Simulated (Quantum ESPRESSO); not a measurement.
# Bands by layer and vacuum level of monolayer T-CdI2, part 4 of 5

Aim: the bands that angle-resolved photoemission would see on monolayer T-CdI2, and the vacuum level. Spin–orbit coupling is left out of the bands unless a step names it.

Quantum ESPRESSO 7.5; DFT, PBEsol, plane waves, ultrasoft GBRV pseudopotentials, scalar-relativistic.

So far, gap on the k-mesh (eV): step 2 (the crystal that the slab is cut from) 2.31.

### Step 6. Bands by layer

The bands are solved at chosen points on the fixed potential, and their plane-wave coefficients give each state's share by layer.

The input, bands.in:

```
&control
  calculation = 'bands'
  prefix = 'pes'
  outdir = './tmp'
  pseudo_dir = './pp'
  verbosity = 'high'
/
&system
  ibrav = 0
  nat = 3
  ntyp = 2
  ecutwfc = 40.0
  ecutrho = 200.0
  occupations = 'smearing'
  nbnd = 21
  smearing = 'fd'
  degauss = 0.00147
/
&electrons
  conv_thr = 1.8e-08
  mixing_beta = 0.3
  electron_maxstep = 120
  mixing_mode = 'local-TF'
  diago_full_acc = .true.
/
ATOMIC_SPECIES
I 126.9045 i_pbesol_v1.uspp.F.UPF
Cd 112.4140 cd_pbesol_v1.uspp.F.UPF
CELL_PARAMETERS angstrom
 4.244000150 0.000000000 0.000000000
 -2.122000080 3.675410230 0.000000000
 0.000000000 0.000000000 18.418527770
ATOMIC_POSITIONS crystal
I 0.333333330 0.666666670 0.591561480
Cd 0.000000000 0.000000000 0.500000000
I 0.666666670 0.333333330 0.408438520
K_POINTS crystal
48
 0.33333333 0.33333333 0.00000000 1
 0.31666667 0.31666667 0.00000000 1
 0.30000000 0.30000000 0.00000000 1
 0.28333333 0.28333333 0.00000000 1
 0.26666667 0.26666667 0.00000000 1
 0.25000000 0.25000000 0.00000000 1
 ! [... 40 more points ...]
 0.36666667 0.26666667 0.00000000 1
 0.35000000 0.30000000 0.00000000 1
```

Launch:

```
$ OMP_NUM_THREADS=1 mpirun -n 4 pw.x -nk 4 -in bands.in > bands.out
```

Output:

```text
[banner, memory and clock lines left out]
Program PWSCF v.7.5 starts

          URL

     Atomic positions and unit cell read from directory:
     ./tmp/pes.save/

     Message from routine setup:
     using ibrav=0 with symmetry is DISCOURAGED, use correct ibrav instead

     G-vector sticks info

     bravais-lattice index     =            0
     lattice parameter (alat)  =       8.0200  a.u.
     unit-cell volume          =    1938.7987 (a.u.)^3
     number of atoms/cell      =            3
     number of atomic types    =            2
     number of electrons       =        26.00
     number of Kohn-Sham states=           21
     kinetic-energy cutoff     =      40.0000  Ry
     charge density cutoff     =     200.0000  Ry
     Exchange-correlation= SLA  PW   PSX  PSC
                           (   1   4  10   8   0   0   0)

     celldm(1)=   8.019998  celldm(2)=   0.000000  celldm(3)=   0.000000
     celldm(4)=   0.000000  celldm(5)=   0.000000  celldm(6)=   0.000000

     crystal axes: (cart. coord. in units of alat)
               a(1) = (   1.000000   0.000000   0.000000 )
               a(2) = (  -0.500000   0.866025   0.000000 )
               a(3) = (   0.000000   0.000000   4.339898 )

     reciprocal axes: (cart. coord. in units 2 pi/alat)
               b(1) = (  1.000000  0.577351 -0.000000 )
               b(2) = (  0.000000  1.154701  0.000000 )
               b(3) = (  0.000000 -0.000000  0.230420 )

     PseudoPot. # 1 for I  read from file:
     ./pp/i_pbesol_v1.uspp.F.UPF
     Pseudo is Ultrasoft + core correction, Zval =  7.0
     Generated by new atomic code, or converted to UPF format
     Using radial grid of  893 points,  6 beta functions with:
                l(1) =   0
                l(2) =   0
                l(3) =   1
                l(4) =   1
                l(5) =   2
                l(6) =   2
     Q(r) pseudized with  8 coefficients,  rinner =    1.500   1.500   1.500
                                                       1.500   1.500

     PseudoPot. # 2 for Cd read from file:
     ./pp/cd_pbesol_v1.uspp.F.UPF
     Pseudo is Ultrasoft + core correction, Zval = 12.0
     Generated by new atomic code, or converted to UPF format
     Using radial grid of  889 points,  6 beta functions with:
                l(1) =   0
                l(2) =   0
                l(3) =   1
                l(4) =   1
                l(5) =   2
                l(6) =   2
     Q(r) pseudized with  6 coefficients,  rinner =    1.000   1.000   1.000
                                                       1.000   1.000

     atomic species   valence    mass     pseudopotential
     I                 7.00   126.90450     I ( 1.00)
     Cd               12.00   112.41400     Cd( 1.00)

     12 Sym. Ops., with inversion, found

                                    s                        frac. trans.

      isym =  1     identity

 cryst.   s( 1) = (     1          0          0      )
                  (     0          1          0      )
                  (     0          0          1      )

 cart.    s( 1) = (  1.0000000 -0.0000000  0.0000000 )
                  (  0.0000000  1.0000000  0.0000000 )
                  (  0.0000000  0.0000000  1.0000000 )

      isym =  2     180 deg rotation - cart. axis [1,0,0]

 cryst.   s( 2) = (     1          0          0      )
                  (    -1         -1          0      )
                  (     0          0         -1      )

 cart.    s( 2) = (  1.0000000  0.0000000  0.0000000 )
                  (  0.0000000 -1.0000000  0.0000000 )
                  (  0.0000000  0.0000000 -1.0000000 )

      isym =  3     120 deg rotation - cryst. axis [0,0,1]

 cryst.   s( 3) = (     0          1          0      )
                  (    -1         -1          0      )
                  (     0          0          1      )

 cart.    s( 3) = ( -0.5000000 -0.8660258  0.0000000 )
                  (  0.8660250 -0.5000000  0.0000000 )
                  (  0.0000000  0.0000000  1.0000000 )

      isym =  4     120 deg rotation - cryst. axis [0,0,-1]

 cryst.   s( 4) = (    -1         -1          0      )
                  (     1          0          0      )
                  (     0          0          1      )

 cart.    s( 4) = ( -0.5000000  0.8660258  0.0000000 )
                  ( -0.8660250 -0.5000000  0.0000000 )
                  (  0.0000000  0.0000000  1.0000000 )

      isym =  5     180 deg rotation - cryst. axis [0,1,0]

 cryst.   s( 5) = (    -1         -1          0      )
[...]
cart.    s( 5) = ( -0.5000000 -0.8660258  0.0000000 )
[...]
isym =  6     180 deg rotation - cryst. axis [1,1,0]

 cryst.   s( 6) = (     0          1          0      )
[...]
cart.    s( 6) = ( -0.5000000  0.8660258  0.0000000 )
[...]
isym =  7     inversion

 cryst.   s( 7) = (    -1          0          0      )
[...]
cart.    s( 7) = ( -1.0000000  0.0000000  0.0000000 )
[...]
isym =  8     inv. 180 deg rotation - cart. axis [1,0,0]

 cryst.   s( 8) = (    -1          0          0      )
[...]
cart.    s( 8) = ( -1.0000000 -0.0000000  0.0000000 )
[...]
isym =  9     inv. 120 deg rotation - cryst. axis [0,0,1]

 cryst.   s( 9) = (     0         -1          0      )
[...]
cart.    s( 9) = (  0.5000000  0.8660258  0.0000000 )
[...]
isym = 10     inv. 120 deg rotation - cryst. axis [0,0,-1]

 cryst.   s(10) = (     1          1          0      )
[...]
cart.    s(10) = (  0.5000000 -0.8660258  0.0000000 )
[...]
isym = 11     inv. 180 deg rotation - cryst. axis [0,1,0]

 cryst.   s(11) = (     1          1          0      )
                  (     0         -1          0      )
                  (     0          0          1      )

 cart.    s(11) = (  0.5000000  0.8660258  0.0000000 )
                  (  0.8660250 -0.5000000  0.0000000 )
                  (  0.0000000  0.0000000  1.0000000 )

      isym = 12     inv. 180 deg rotation - cryst. axis [1,1,0]

 cryst.   s(12) = (     0         -1          0      )
                  (    -1          0          0      )
                  (     0          0          1      )

 cart.    s(12) = (  0.5000000 -0.8660258  0.0000000 )
                  ( -0.8660250 -0.5000000  0.0000000 )
                  (  0.0000000  0.0000000  1.0000000 )

   Cartesian axes

     site n.     atom                  positions (alat units)
         1        I      tau(   1) = (  -0.0000000   0.5773500   2.5673165  )
[...]
k(   11) = (   0.1666667   0.2886753   0.0000000), wk =   0.0416667
        k(   12) = (   0.1500000   0.2598077   0.0000000), wk =   0.0416667
        k(   13) = (   0.1333333   0.2309402   0.0000000), wk =   0.0416667
        k(   14) = (   0.1166667   0.2020727   0.0000000), wk =   0.0416667
        k(   15) = (   0.1000000   0.1732052   0.0000000), wk =   0.0416667
        k(   16) = (   0.0833333   0.1443376   0.0000000), wk =   0.0416667
[...]
cryst. coord.
[...]
k(   41) = (   0.4666667   0.0666667   0.0000000), wk =   0.0416667
        k(   42) = (   0.4500000   0.1000000   0.0000000), wk =   0.0416667
        k(   43) = (   0.4333333   0.1333333   0.0000000), wk =   0.0416667
        k(   44) = (   0.4166667   0.1666667   0.0000000), wk =   0.0416667
        k(   45) = (   0.4000000   0.2000000   0.0000000), wk =   0.0416667
        k(   46) = (   0.3833333   0.2333333   0.0000000), wk =   0.0416667
        k(   47) = (   0.3666667   0.2666667   0.0000000), wk =   0.0416667
        k(   48) = (   0.3500000   0.3000000   0.0000000), wk =   0.0416667

     Dense  grid:    92509 G-vectors     FFT dimensions: (  40,  40, 160)

     Smooth grid:    66063 G-vectors     FFT dimensions: (  36,  36, 144)

     Dynamical RAM for                 wfc:       2.65 MB

     Dynamical RAM for     wfc (w. buffer):       2.65 MB

     Dynamical RAM for           str. fact:       2.82 MB

     Dynamical RAM for           local pot:       0.00 MB

     Dynamical RAM for          nlocal pot:       6.82 MB

     Dynamical RAM for                qrad:       2.27 MB

     Dynamical RAM for          rho,v,vnew:      10.09 MB

     Dynamical RAM for           G-vectors:       5.80 MB

     Dynamical RAM for          h,s,v(r/c):       0.08 MB

     Dynamical RAM for          <psi|beta>:       0.02 MB

     Dynamical RAM for                 psi:       5.31 MB

     Dynamical RAM for                hpsi:       5.31 MB

     Dynamical RAM for                spsi:       5.31 MB

     Dynamical RAM for      wfcinit/wfcrot:       5.32 MB

     Dynamical RAM for           addusdens:      67.40 MB

     Check: negative core charge=   -0.000002

     The potential is recalculated from file :
     ./tmp/pes.save/charge-density

     negative rho (up, down):  2.095E-02 0.000E+00
     Starting wfcs are   17 randomized atomic wfcs +    4 random wfcs

     Band Structure Calculation
     Davidson diagonalization with overlap

     Computing kpt #:     1  of    12 on this pool

     Computing kpt #:     2  of    12 on this pool

     Computing kpt #:     3  of    12 on this pool

     Computing kpt #:     4  of    12 on this pool

     Computing kpt #:     5  of    12 on this pool

     Computing kpt #:     6  of    12 on this pool

     Computing kpt #:     7  of    12 on this pool

     Computing kpt #:     8  of    12 on this pool

     Computing kpt #:     9  of    12 on this pool

     Computing kpt #:    10  of    12 on this pool

     Computing kpt #:    11  of    12 on this pool

     Computing kpt #:    12  of    12 on this pool

     ethr =  6.92E-11,  avg # of iterations = 57.2

     End of band structure calculation

          k = 0.3333 0.5774 0.0000 (  8268 PWs)   bands (ev):

   -13.8884 -13.8884  -9.8274  -9.8274  -9.7569  -9.7415  -9.7415  -6.3177
    -4.9200  -4.9200  -4.5940  -3.0873  -3.0873   0.6743   3.6728   3.6728
     5.1507   5.3373   5.7221   5.8535   5.8535

          k = 0.3167 0.5485 0.0000 (  8272 PWs)   bands (ev):

   -13.8932 -13.8870  -9.8358  -9.8253  -9.7620  -9.7442  -9.7296  -6.3179
    -4.9460  -4.9121  -4.5468  -3.1382  -3.0357   0.6722   3.6165   3.7214
     5.1071   5.2940   5.6995   5.8141   5.8824

          k = 0.3000 0.5196 0.0000 (  8292 PWs)   bands (ev):

   -13.9043 -13.8868  -9.8502  -9.8268  -9.7696  -9.7404  -9.7174  -6.3155
    -5.0006  -4.8761  -4.4417  -3.1905  -2.9826   0.6701   3.5415   3.7764
     5.0065   5.2067   5.6548   5.6933   5.8984

          k = 0.2833 0.4907 0.0000 (  8284 PWs)   bands (ev):

   -13.9225 -13.8879  -9.8676  -9.8299  -9.7755  -9.7366  -9.7081  -6.3062
    -5.0444  -4.8186  -4.3146  -3.2396  -2.9328   0.6728   3.4622   3.8266
     4.8798   5.1063   5.5351   5.5562   5.8982

          k = 0.2667 0.4619 0.0000 (  8286 PWs)   bands (ev):

   -13.9478 -13.8905  -9.8853  -9.8334  -9.7804  -9.7344  -9.7036  -6.2867
    -5.0628  -4.7470  -4.1788  -3.2800  -2.8899   0.6830   3.3908   3.8589
     4.7459   4.9982   5.3869   5.3938   5.8560

          k = 0.2500 0.4330 0.0000 (  8294 PWs)   bands (ev):

   -13.9803 -13.8945  -9.9019  -9.8368  -9.7851  -9.7341  -9.7050  -6.2555
    -5.0501  -4.6682  -4.0400  -3.3056  -2.8568   0.7017   3.3353   3.8593
     4.6150   4.8826   5.2015   5.2727   5.7235

          k = 0.2333 0.4041 0.0000 (  8298 PWs)   bands (ev):

   -14.0194 -13.9000  -9.9164  -9.8401  -9.7898  -9.7360  -9.7122  -6.2127
    -5.0041  -4.5884  -3.9017  -3.3102  -2.8351   0.7289   3.2995   3.8164
     4.4882   4.7656   5.0100   5.1902   5.5406

          k = 0.2167 0.3753 0.0000 (  8296 PWs)   bands (ev):

   -14.0641 -13.9069  -9.9287  -9.8434  -9.7948  -9.7398  -9.7246  -6.1601
    -4.9246  -4.5108  -3.7672  -3.2897  -2.8254   0.7641   3.2835   3.7278
     4.3586   4.6493   4.8447   5.1324   5.3493

          k = 0.2000 0.3464 0.0000 (  8274 PWs)   bands (ev):

[...]
4.2145   4.5240   4.7271   5.1048   5.1684

          k = 0.1833 0.3175 0.0000 (  8278 PWs)   bands (ev):

[...]
4.0544   4.3840   4.6627   5.0097   5.1080

          k = 0.1667 0.2887 0.0000 (  8270 PWs)   bands (ev):

[...]
3.8923   4.2345   4.6288   4.8924   5.1198

          k = 0.1500 0.2598 0.0000 (  8266 PWs)   bands (ev):

[...]
3.7514   4.0841   4.5740   4.8560   5.1007

          k = 0.1333 0.2309 0.0000 (  8268 PWs)   bands (ev):

[...]
3.6543   3.9398   4.4771   4.9038   5.0309

          k = 0.1167 0.2021 0.0000 (  8262 PWs)   bands (ev):

[...]
3.5973   3.8071   4.3569   4.9274   4.9947

          k = 0.1000 0.1732 0.0000 (  8242 PWs)   bands (ev):

[...]
3.5570   3.6911   4.2208   4.8111   5.1015

          k = 0.0833 0.1443 0.0000 (  8230 PWs)   bands (ev):

[...]
3.5198   3.5977   4.0781   4.6939   5.2068

[...]
k = 0.4667 0.3464 0.0000 (  8286 PWs)   bands (ev):

[...]
3.8689   4.2872   5.7107   5.7460   6.0820

          k = 0.4500 0.3753 0.0000 (  8292 PWs)   bands (ev):

[...]
3.9467   4.1417   5.7481   5.7852   6.1926

          k = 0.4333 0.4041 0.0000 (  8294 PWs)   bands (ev):

[...]
4.0219   4.1240   5.7968   5.8263   6.2637

          k = 0.4167 0.4330 0.0000 (  8294 PWs)   bands (ev):

[...]
4.1664   4.3034   5.8506   5.8642   6.1913

          k = 0.4000 0.4619 0.0000 (  8302 PWs)   bands (ev):

   -13.9121 -13.9013  -9.8904  -9.8485  -9.7680  -9.7436  -9.6681  -6.3527
    -5.2263  -4.6170  -4.2236  -3.1436  -2.9478   0.5305   3.4915   3.7260
     4.3742   4.5346   5.8896   5.8929   6.0806

          k = 0.3833 0.4907 0.0000 (  8304 PWs)   bands (ev):

   -13.9021 -13.8974  -9.8699  -9.8385  -9.7657  -9.7485  -9.6870  -6.3368
    -5.1400  -4.7395  -4.3278  -3.1686  -2.9704   0.6046   3.6120   3.6611
     4.6322   4.7979   5.8668   5.8916   5.9917

          k = 0.3667 0.5196 0.0000 (  8292 PWs)   bands (ev):

   -13.8940 -13.8938  -9.8507  -9.8304  -9.7629  -9.7511  -9.7069  -6.3253
    -5.0488  -4.8339  -4.4435  -3.1617  -3.0016   0.6491   3.6342   3.6781
     4.8935   5.0631   5.7676   5.8697   5.9517

          k = 0.3500 0.5485 0.0000 (  8280 PWs)   bands (ev):

   -13.8907 -13.8890  -9.8357  -9.8260  -9.7594  -9.7492  -9.7263  -6.3192
    -4.9644  -4.8946  -4.5468  -3.1317  -3.0410   0.6695   3.6407   3.6965
     5.0871   5.2677   5.7148   5.8498   5.8924

     XML data file, pseudopotentials, collected wavefunctions

                                        0.00s GPU  (     725 calls)
```

Wall time 2.4 min (4 MPI ranks of Intel Xeon at 2.50GHz (Skylake/Cascade Lake), shared host).

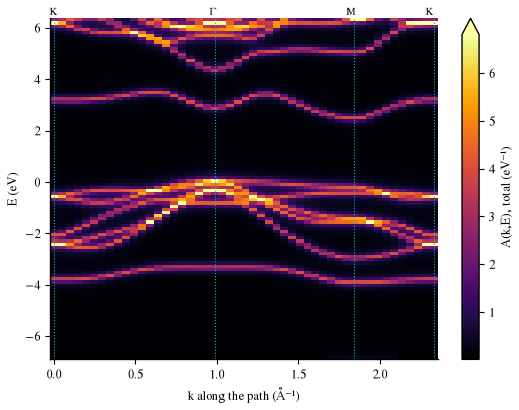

A(k,E), total over k along the path and E. Zero: valence-band maximum.

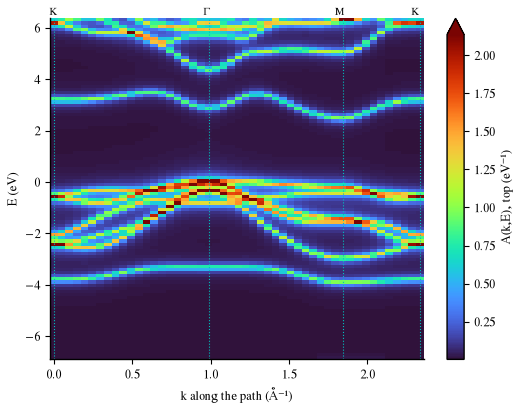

A(k,E), top over k along the path and E. Zero: valence-band maximum.

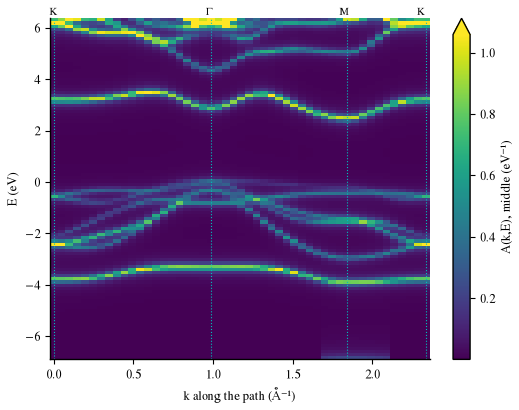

A(k,E), middle over k along the path and E. Zero: valence-band maximum.

Peaks of A(k,E) at the labelled points: for each region the eleven nearest the zero at most, each over 6 % of that point's highest, and the highest may be left out; weight and spread sum the levels within three half widths or 0.3 eV, so near peaks share levels. Peaks of the spectral function, the first 40 of 68 rows:

| point | weight on | E (eV) | A (1/eV) | weight near the peak | rms spread of levels (eV) |
| --- | --- | --- | --- | --- | --- |
| K | total | -3.8 | 3.99 | 1 | 0 |
| K | total | -2.4 | 8.181 | 2 | 0 |
| K | total | -2.08 | 4.424 | 1 | 0 |
| K | total | -0.56 | 7.981 | 2 | 0 |
| K | total | 3.2 | 3.991 | 1 | 0 |
| K | total | 6.2 | 7.955 | 2 | 0 |
| K | top | -3.8 | 0.911 | 0.227 | 0 |
| K | top | -2.4 | 2.432 | 0.59 | 0 |
| K | top | -2.08 | 1.619 | 0.375 | 0 |
| K | top | -0.56 | 2.66 | 0.667 | 0 |
| K | top | 3.2 | 1.08 | 0.27 | 0 |
| K | top | 6.2 | 1.996 | 0.502 | 0 |
| K | middle | -3.8 | 0.874 | 0.22 | 0 |
| K | middle | -2.4 | 1.233 | 0.309 | 0 |
| K | middle | -0.56 | 0.702 | 0.176 | 0 |
| K | middle | 3.2 | 0.981 | 0.246 | 0 |
| K | middle | 6.2 | 2.283 | 0.574 | 0 |
| Γ | total | -3.32 | 3.996 | 1 | 0 |
| Γ | total | -0.82 | 4.249 | 1 | 0 |
| Γ | total | -0.32 | 8.516 | 2 | 0 |
| Γ | total | 0 | 8.46 | 2 | 0 |
| Γ | total | 2.9 | 4.015 | 1 | 0 |
| Γ | total | 4.38 | 4.029 | 1 | 0 |
| Γ | total | 5.7 | 4.564 | 2 | 0.119 |
| Γ | total | 5.92 | 4.984 | 4 | 0.22 |
| Γ | total | 6.22 | 8.354 | 3 | 0.136 |
| Γ | top | -3.32 | 0.975 | 0.244 | 0 |
| Γ | top | -0.82 | 1.267 | 0.294 | 0 |
| Γ | top | -0.32 | 3.014 | 0.708 | 0 |
| Γ | top | 0 | 3.087 | 0.732 | 0 |
| Γ | top | 2.9 | 0.89 | 0.221 | 0 |
| Γ | top | 4.38 | 1.09 | 0.271 | 0 |
| Γ | top | 5.7 | 0.779 | 0.473 | 0.111 |
| Γ | top | 5.92 | 1.437 | 0.805 | 0.199 |
| Γ | top | 6.22 | 1.435 | 0.653 | 0.144 |
| Γ | middle | -3.32 | 1.079 | 0.271 | 0 |
| Γ | middle | -0.82 | 0.445 | 0.108 | 0 |
| Γ | middle | -0.32 | 0.447 | 0.103 | 0 |
| Γ | middle | 0 | 0.465 | 0.109 | 0 |
| Γ | middle | 2.9 | 0.861 | 0.215 | 0 |

States with weight above 0.08 nearest the zero at K of the zone, within the window kept, -7.1 to 6.3 eV (levels that the program groups as degenerate share a row):

| E (eV) | weight, total | weight, top | weight, middle |
| --- | --- | --- | --- |
| -3.80 | 1.00 | 0.23 | 0.22 |
| -2.40 | 2.00 | 0.59 | 0.31 |
| -2.07 | 1.00 | 0.38 | 0.02 |
| -0.57 | 2.00 | 0.67 | 0.18 |
| 3.19 | 1.00 | 0.27 | 0.25 |
| 6.19 | 2.00 | 0.50 | 0.57 |

States with weight above 0.08 nearest the zero at Γ of the zone, within the window kept, -7.1 to 6.3 eV (levels that the program groups as degenerate share a row):

| E (eV) | weight, total | weight, top | weight, middle |
| --- | --- | --- | --- |
| -3.33 | 1.00 | 0.24 | 0.27 |
| -0.82 | 1.00 | 0.29 | 0.11 |
| -0.32 | 2.00 | 0.71 | 0.10 |
| 0.00 | 2.00 | 0.73 | 0.11 |
| 2.90 | 1.00 | 0.22 | 0.21 |
| 4.38 | 1.00 | 0.27 | 0.12 |
| 5.68 | 1.00 | 0.15 | 0.02 |
| 5.92 | 1.00 | 0.32 | 0.03 |
| 6.21 | 2.00 | 0.33 | 0.68 |

States with weight above 0.08 nearest the zero at M of the zone, within the window kept, -7.1 to 6.3 eV (levels that the program groups as degenerate share a row):

| E (eV) | weight, total | weight, top | weight, middle |
| --- | --- | --- | --- |
| -7.09 | 1.00 | 0.07 | 0.60 |
| -3.91 | 1.00 | 0.24 | 0.21 |
| -2.97 | 1.00 | 0.32 | 0.11 |
| -1.53 | 1.00 | 0.30 | 0.14 |
| -1.42 | 1.00 | 0.32 | 0.10 |
| -0.42 | 1.00 | 0.30 | 0.11 |
| -0.18 | 1.00 | 0.40 | 0.02 |
| 2.48 | 1.00 | 0.24 | 0.25 |
| 5.05 | 1.00 | 0.29 | 0.12 |
| 6.30 | 1.00 | 0.32 | 0.15 |

(Part 4 of 5 ends here.)

[Logs are printed without paths, hosts, clocks, repeated set-up lines and the standing remarks that a program may print on its own settings, such as how far it seeks lower states.]

[Hosts, paths, dates, database ids (printed as entryN), source tags and the programs' standing remarks are cut or masked in the printed files.]

[Maps of the electrostatic potential energy from the unnamed code leave out the sawtooth potential of an applied field or a dipole correction, so their vacuum need not be flat; work functions include it.]
